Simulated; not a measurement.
# GaN (P6_3mc): P_N, q = −1, part 2 of 2

Wanted: the geometry of P_N at charge −1 in GaN (P6_3mc), and the states that it brings. We take a cell of 72 host atoms with 1 N taken out and 1 P put in.

Plane-wave PAW DFT, r2SCAN; relaxation and single points of a defect supercell at fixed charge in a uniform background.

So far: The structure; Relaxing the atoms, r2SCAN.

### Step 2. Relaxing the atoms, r2SCAN (continued)

Level of this step: plane-wave PAW DFT, r2SCAN; relaxation of all atoms of a defect supercell at fixed charge in a uniform background; PAW set soft_1.

The steps of the relaxation:

```tsv
step	energy less that of the first step (eV)	largest force component (eV/Å)
1	0.0000	7.3915
2	-4.0806	1.0016
3	-4.5717	1.5470
4	-4.7437	0.0605
5	-4.7437	0.0611
6	-4.7447	0.0111
```

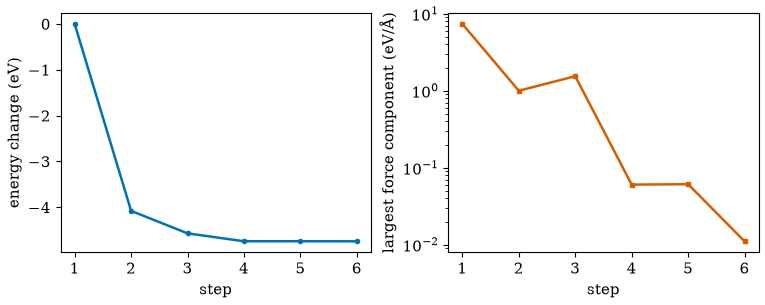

Energy and largest force along the relaxation.

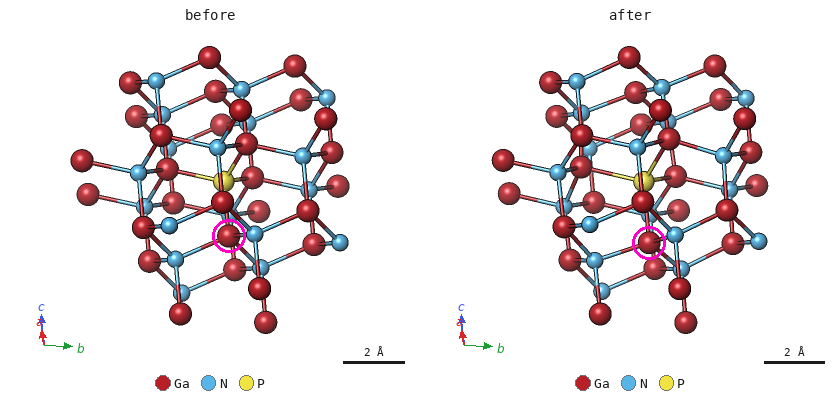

Before and after: the atoms that start within 5 Å of the centre. Ga33, which moves most, is ringed if it is among them.

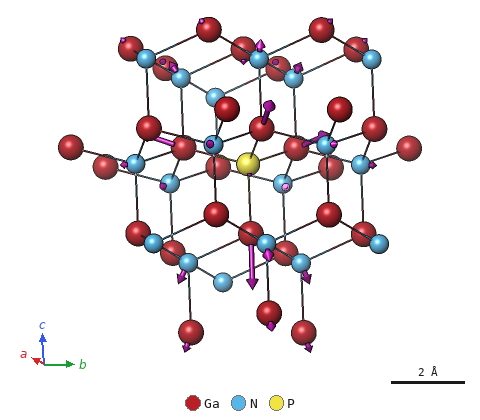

Displacements in the relaxation from the typed sites near the centre, exaggerated, the mean shift taken out; the longest in the cell stands for 0.28 Å.

The atoms that moved most (Å, from the sites as typed, ahead of the random displacement, the mean shift of all atoms taken out):

```tsv
atom	dx	dy	dz	length
Ga33	0.003	-0.002	-0.278	0.278
Ga58	0.190	0.111	0.094	0.239
Ga34	-0.190	0.108	0.092	0.237
Ga26	-0.002	-0.215	0.093	0.234
N60	0.039	0.022	-0.082	0.094
N28	0.000	-0.045	-0.081	0.092
N36	-0.036	0.021	-0.080	0.090
N32	-0.001	-0.043	0.069	0.081
```

The largest force component ends at 0.0111 eV/Å, within the tolerance of 0.02 eV/Å. The energy fell by 4.74 eV, counted from the randomly displaced start.

Neighbours of P35 at the end:

```tsv
atom	distance (Å)
Ga58	2.189
Ga26	2.189
Ga34	2.190
Ga33	2.208
Ga37	3.220
N67	3.229
N59	3.230
N43	3.231
N27	3.232
N3	3.234
N11	3.235
N36	3.248
N60	3.250
N28	3.252
N40	3.275
N64	3.275
```

### Step 3. Single point

The relaxed structure is kept and the sampling changed to a 2×2×2 shifted mesh. This run also reports how far each state near the gap is spread, and the spin density at the nuclei.

The sampling is now a 2×2×2 shifted mesh.

qm1_M1.point/input.yaml reads:

```yaml
crystal:
  checkpoint: "../qm1_M1.relax.run"
  host: checkpoint
total_charge: -1
basis:
  ecutwfc: 500
  xc_grid: 2
hamiltonian:
  xc: r2scan
  pseudopotentials: { kind: paw, paw: { folder: soft_1 } }
kpoints:
  mp_grid: { grid: [2, 2, 2], shift: [0.5, 0.5, 0.5] }
magnetization:
  spin_polarized: true
  initial_magnetization: 1
  spin_locking: { lock_magnetization: hard }
scf:
  occupations: { method: fermi_dirac, width: 0.01 }
  max_iter: 60
output:
  forces: true
  eigenvalues: true
  charged_corrections:
    epsilon: [5.83, 5.83, 6.02]
    static_epsilon: [10.1, 10.1, 11.19]
    defect_position: [0.555556, 0.444444, 0.437947]
  eigenstates: { localisation: true }
  populations: true
  efg: {}
  band_densities: [{ bands: [v1, v1] }, { bands: [c1, c1] }]
  write_density: true
  write_potential: true
  volumetric_format: npy
checkpoint:
  read: "../qm1_M1.relax.run"
  write: "../qm1_M1.point.run"
  compress: false
  write_wavefunctions: false
  write_every: 100000
```

The run is started by

```bash
$ dft run input.yaml --threads 8 --pin off --max-ram 15073MiB --backend cpu --events-out ev --progress --plain --runs-dir out
```

Numbers of over 12 decimals in the logs are rounded to 6 here.

The program printed:

```text
[...]
crystal.checkpoint: the structure is that of <dir>, a `relax` run, at its step 6: its result, under r2scan at a charge of -1 e; 72 atoms read, 0 with a starting moment; crystal.structure_sha256 for this input is
[...]
Crystal: 72 atoms, lattice volume = 818.845 Å³
Basis set: ecut = 500 eV, 20899 PW (Γ), exchange–correlation on 144×144×160 points (8 copies of the dense FFT grid, shifted against one another)
Bands: 397, of which v1, the nominal top of the filled ones, is band 325 counted from 1 (324 counted from 0)
Symmetry: 1 space group operations
[...]
k-points: 4 of 8 (time reversal used)
[...]
Stability of the state it starts from, as read at its close in the collinear treatment: not read, because the mixer in use, unlike msr1, does not test its closes by its own steps (another_mixer); its run was given moments
Starting moments: Σ|m| = 1 μB on 72 of 72 sites; this step starts from the density that it was given
[...]
SCF iter  10: F=-150708.699311 eV  HF=-150708.699311 eV  |F-HF|=5.88e-9  |Δ(HF+E_count)|=   3.38e-8  Δρ=1.25e-6 (↑1.24e-6 ↓1.25e-6)  dr2=2.30e-8  dr2_τ=1.97e-10  dr2_m=4.94e-10  M=1.000 μB ∫|m|=1.091 μB  ethr=1.11e-11  ⟨swp⟩=7.0  Hψ=14830  notcnv=0
SCF 1 converged in 10 iterations: F = -150708.699311 eV  dr2 = 2.30e-8
[...]
this state was not tested for a lower state beside it, because the mixer in use, unlike msr1, does not test its closes by its own steps (another_mixer; see scf.mixing.algorithm and scf.lower_state_search)
SCF converged after 10 iterations
Magnetization: 1.0000 μB (325.0000 up, 324.0000 down)
Absolute magnetization: 1.0463 μB (∫|ρ↑−ρ↓|, with the PAW one-centre terms)
[...]
Per-site moments (μB) at R_I (Å): [(0.00243018, 0.801819), (0.00260565, 0.801570), (0.012462, 0.789187), [... 69 left out ...]
Free energy (F): -150708.699311 eV
[...]
Internal energy: -150708.699311 eV  (E = F + TS)
E sigma→0 (E₀):  -150708.699311 eV
Fermi energy:    13.175791 (↑ 13.792965, ↓ 11.375857) eV
[...]
--- Forces (eV/Å), atoms counted from 1 ---
  atom   1  Ga    -0.01773076     0.01410222    -0.00461645
  atom   2  Ga     0.00912088    -0.00770593    -0.00496409
  atom   3  N     -0.00389842    -0.02780059     0.00722616
  [... 7 atoms left out ...]
  atom  11  N      0.00353800     0.03025035     0.01398168
  [... 14 atoms left out ...]
  atom  26  Ga     0.01778729     0.00626119     0.00767723
  atom  27  N      0.00213526    -0.00984168    -0.00809741
  [... 5 atoms left out ...]
  atom  33  Ga    -0.01407671     0.00860811    -0.00374634
  atom  34  Ga     0.02672621    -0.00820429    -0.00034043
  atom  35  P     -0.01044555    -0.00865536    -0.00442159
  [... 1 atom left out ...]
  atom  37  Ga    -0.00529941     0.01353887     0.02181853
  [... 20 atoms left out ...]
  atom  58  Ga    -0.01633767    -0.02350939    -0.00445308
  atom  59  N      0.00324675     0.00082923     0.00687823
  [... 13 atoms left out ...]
  max |Σ_I F_I| component: 8.21e-3 eV/Å
--- PAW observables at the nuclei: V_zz in 10²¹ V/m², potentials from the cell's mean, atoms counted from 1 ---
  [... 4 lines on atoms farther from the defect left out ...]
  atom   3  N  V_zz =    -1.650127   η = 0.4926   by run symmetry: allowed
            electrostatic potential = -518.210462 V   contact ρ = 1412.597231 e/Å³   contact ρ_s (e/Å³): all electrons +0.504524, valence +0.494538
  [... 14 lines on atoms farther from the defect left out ...]
  atom  11  N  V_zz =    -1.547216   η = 0.5204   by run symmetry: allowed
[...]
atom  26  Ga V_zz =    +0.527474   η = 0.3991   by run symmetry: allowed
[...]
atom  27  N  V_zz =    -1.555955   η = 0.5218   by run symmetry: allowed
[...]
atom  33  Ga V_zz =    +1.323724   η = 0.1694   by run symmetry: allowed
[...]
atom  34  Ga V_zz =    +0.487567   η = 0.3693   by run symmetry: allowed
[...]
atom  35  P  V_zz =    +0.727212   η = 0.2421   by run symmetry: allowed
[...]
atom  37  Ga V_zz =    +1.542232   η = 0.1383   by run symmetry: allowed
[...]
atom  58  Ga V_zz =    +0.454783   η = 0.2908   by run symmetry: allowed
[...]
atom  59  N  V_zz =    -1.571308   η = 0.5324   by run symmetry: allowed
[...]
F Makov-Payne    = n/a  (the rows are of the electrons' constant alone; dft place-levels tells what screens the charge)
[...]
--- Band table (eV; the first three rows and the last of 8) ---
[...]
[... further k-points left out ...]
--- Löwdin populations: 72 sites ---
  site symbol       q [e]    m [muB]
     0     Ga     12.1602     0.0117
     1     Ga     12.1559     0.0118
     2      N      5.8263     0.0146
  [... 7 atoms left out ...]
    10      N      5.8260     0.0149
  [... 14 atoms left out ...]
    25     Ga     12.3355     0.0150
    26      N      5.8261     0.0146
  [... 5 atoms left out ...]
    32     Ga     12.3244     0.0112
    33     Ga     12.3351     0.0142
    34      P      5.2267     0.0024
  [... 1 atom left out ...]
    36     Ga     12.1640     0.0182
  [... 20 atoms left out ...]
    57     Ga     12.3356     0.0153
    58      N      5.8261     0.0146
  [... 13 atoms left out ...]
  spilling = 0.001785 (of n_electrons = 649.000000)
--- Band densities, each state counted as filled ---
  window                                       electrons  max residual (eV)  cut levels
  bands: [v1, v1]                    1.000000 + 1.000000             4.6e-4           0
  bands: [c1, c1]                    1.000000 + 1.000000             3.4e-4           0
```

The job ended after 4 min (8 threads of Arm Neoverse V1, shared host; peak memory 9.8 GiB).

Under r2SCAN at a 2×2×2 shifted mesh the largest force component on this structure is 0.03 eV/Å.

States next to the filling edge at the first k-point, on the run's own zero (eigenstates.tsv). The participation number counts the atoms that a state is spread over, of 72; bands count from 0.

```tsv
spin	band	energy (eV)	occupation	participation	largest share on	share
down	318	8.985	1.00	37.7	N44	0.04
down	319	9.116	1.00	43.2	N51	0.04
down	320	9.177	1.00	41.4	N55	0.05
down	321	9.312	1.00	16.9	P35	0.20
down	322	9.527	1.00	15.8	P35	0.19
down	323	9.654	1.00	12.6	P35	0.22
down	324	13.510	0.00	68.7	N19	0.02
down	325	14.247	0.00	56.3	Ga26	0.04
down	326	14.264	0.00	60.2	N16	0.03
down	327	14.425	0.00	63.6	P35	0.04
down	328	14.497	0.00	65.7	Ga5	0.03
up	319	9.089	1.00	43.1	N51	0.04
up	320	9.150	1.00	41.4	N55	0.05
up	321	9.289	1.00	16.6	P35	0.20
up	322	9.505	1.00	15.5	P35	0.20
up	323	9.632	1.00	12.4	P35	0.22
up	324	13.450	1.00	68.6	N19	0.02
up	325	14.185	0.00	55.3	Ga26	0.04
up	326	14.207	0.00	59.8	Ga34	0.03
up	327	14.387	0.00	63.7	P35	0.04
up	328	14.453	0.00	65.9	Ga5	0.03
up	329	14.587	0.00	63.8	N19	0.02
```

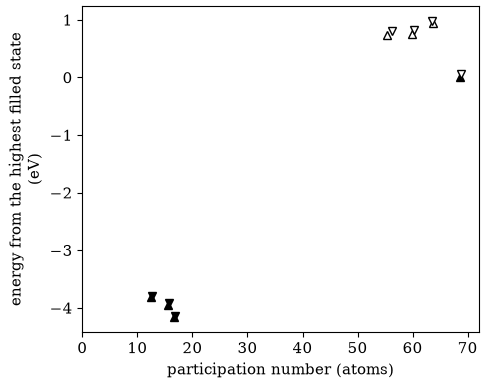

States next to the filling edge at the first k-point: energy against spread. Filled marks are occupied, open marks empty; triangles up and down are the spins.

Löwdin populations of the atoms near the centre, and their excess over far atoms of the same element, which can also hold differences between inequivalent host sites (the log counts sites from 0):

```tsv
atom	distance from the centre (Å)	electrons	excess
P35	0.03	5.227	-
Ga26	2.17	12.335	0.168
Ga34	2.18	12.335	0.167
Ga58	2.19	12.336	0.168
Ga33	2.23	12.324	0.157
Ga37	3.20	12.164	-0.004
N3	3.22	5.826	-0.004
N27	3.23	5.826	-0.004
```

The atoms' spheres hold 0.59 of the 1 μB, none over 0.02 μB.

Isotropic hyperfine couplings from the contact spin densities (Fermi contact term with core polarisation, no dipolar part), the largest:

```tsv
atom	isotope	distance from the centre (Å)	contact spin density (e/Å³)	A (MHz)
Ga37	69Ga	3.20	1.37	218.4
Ga17	69Ga	5.84	0.901	143.7
Ga2	69Ga	3.73	0.864	137.7
Ga66	69Ga	3.74	0.858	136.9
Ga50	69Ga	3.72	0.835	133.1
Ga65	69Ga	3.74	0.824	131.3
Ga1	69Ga	3.73	0.815	129.9
Ga57	69Ga	3.74	0.781	124.6
Ga41	69Ga	3.74	0.780	124.4
Ga9	69Ga	3.73	0.777	123.8
```

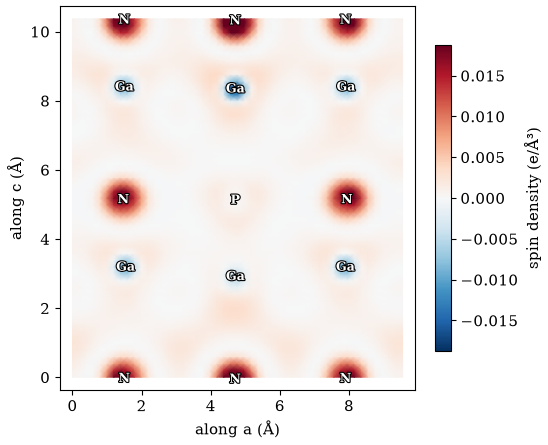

Spin density in the ac plane at fractional y = 0.444, through the centre, with atoms of Ga and N and P within 0.45 Å of it.

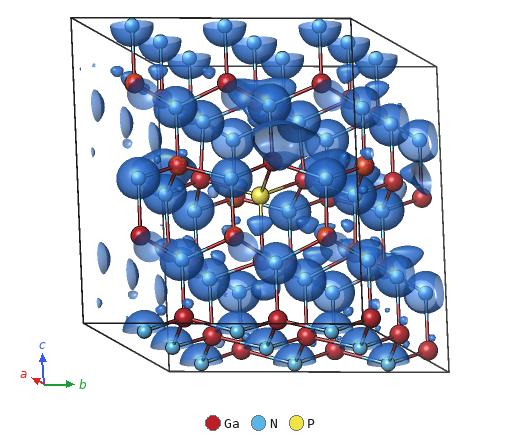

Surfaces of spin density = ±0.0025 e/Å³, which hold about 50 % of the integral of its size. The two colours are the two signs.

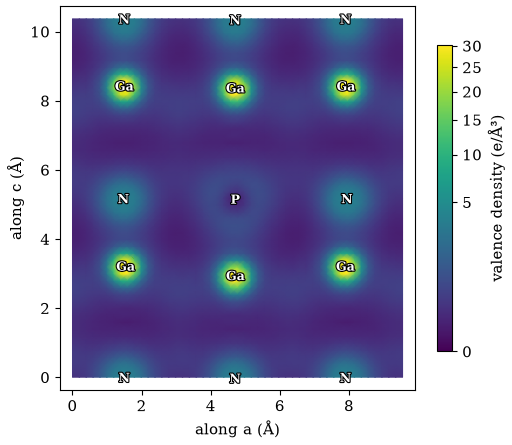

Valence density in the ac plane at fractional y = 0.444, through the centre, with atoms of Ga and N and P within 0.45 Å of it. It is the smooth field of the valence electrons, not physical close to the nuclei. The colour scale is stretched toward low values.

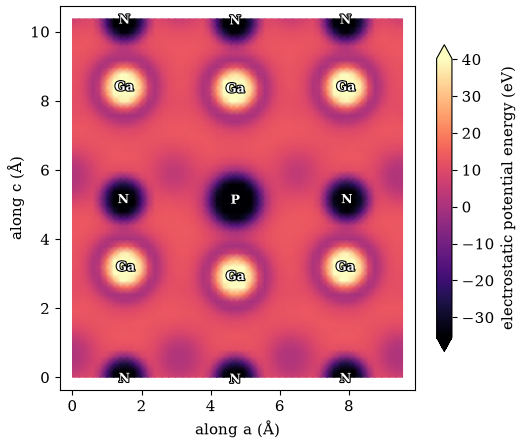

Electrostatic potential energy in the ac plane at fractional y = 0.444, through the centre, with atoms of Ga and N and P within 0.45 Å of it. With pseudopotentials it is smooth inside the atoms' cores, unlike the true potential.

From the caveats of place-levels on the r2SCAN run of this state at a 2×2×2 shifted mesh, each cut to its opening words:

- charge −1 (1 μB): it parts from the run at its places by a charge that spreads by about 4.1 Å along one vector (1.8 Å or more is wide), by its potential at epsilon [5.83, 5.83, [...]
- charge −1 (1 μB): a band-filling correction moves a carrier to the host's band edge, which changes its energy by -1.315 eV
- charge −1 (1 μB): its displacements don't fall off away from the defect: farther atoms stand 0.018 Å off the host's places
- charge −1 (1 μB): its moments are held at its close (magnetization.spin_locking), by a field of 0.275 eV a Bohr magneton, and its energy and levels are of the state that this [...]
- charge −1 (1 μB): flagged: stability check not made

### Step 4. Summary of results

| Property | Result |
| --- | --- |
| charge | −1 |
| total moment | 1.00 μB, locked in the input |
| energy gained in the first finished relaxation of this state as set up | 4.74 eV, from the randomly displaced start |
| largest displacement from the ideal sites | 0.28 Å |
| neighbours of P35 | Ga 2.19, Ga 2.19, Ga 2.19, Ga 2.21, Ga 3.22, N 3.23, N 3.23, N 3.23, N 3.23, N 3.23, N 3.23, N 3.25, N 3.25, N 3.25 Å |
| move of P35 off its site | 0.02 Å |
| states at the filling edge | highest filled above lowest empty |

In words: At charge −1 the cell relaxes by 4.74 eV from its start (a figure that depends in part on that start) in its first finished relaxation; after the last one (r2SCAN) atoms stand up to 0.28 Å from the ideal sites. place-levels (r2SCAN) holds charge −1 at 1 μB, and puts (0/−1) at 2.37 eV (with band filling) above the valence top, with a gap of 2.35 eV. The energy fell by 4.745 eV from the randomly displaced start; against the sites as typed, Ga33 ends farthest off, by 0.28 Å, once the mean shift is taken out. Against a neutral run at the same places, place-levels reads the difference in charge as wide (4.14 Å where it is widest against the cell, wide from 1.80 Å); the carrier so read can be that of either run. Under r2SCAN at a 2×2×2 shifted mesh, the highest filled level lies above the lowest empty one, over k-points or spin channels, under a smearing of 0.01 eV. Under r2SCAN at a 2×2×2 shifted mesh, the place-levels run that reads this state adds a band-filling term of -1.31 eV, which it does where it finds carriers beyond a band edge of the host. Under r2SCAN the spin or a carrier reads as spread out; as far as it is, those hyperfine couplings shrink as the cell grows and aren't those of a centre alone. Keep in mind: r2SCAN makes the gap too small and tends to spread out bound carriers.

[Logs are printed without paths, hosts, clocks, repeated set-up lines and the standing remarks that a program may print on its own settings, such as how far it seeks lower states.]

[Hosts, paths, dates, database ids (printed as entryN), source tags and the programs' standing remarks are cut or masked in the printed files.]

[A defect's name tells the site on which it was built; relaxed atoms can leave that site.]

[For some hosts the program warned that the k-mesh of the response run may be too coarse for force constants and the static dielectric constant; such warnings are not shown here.]
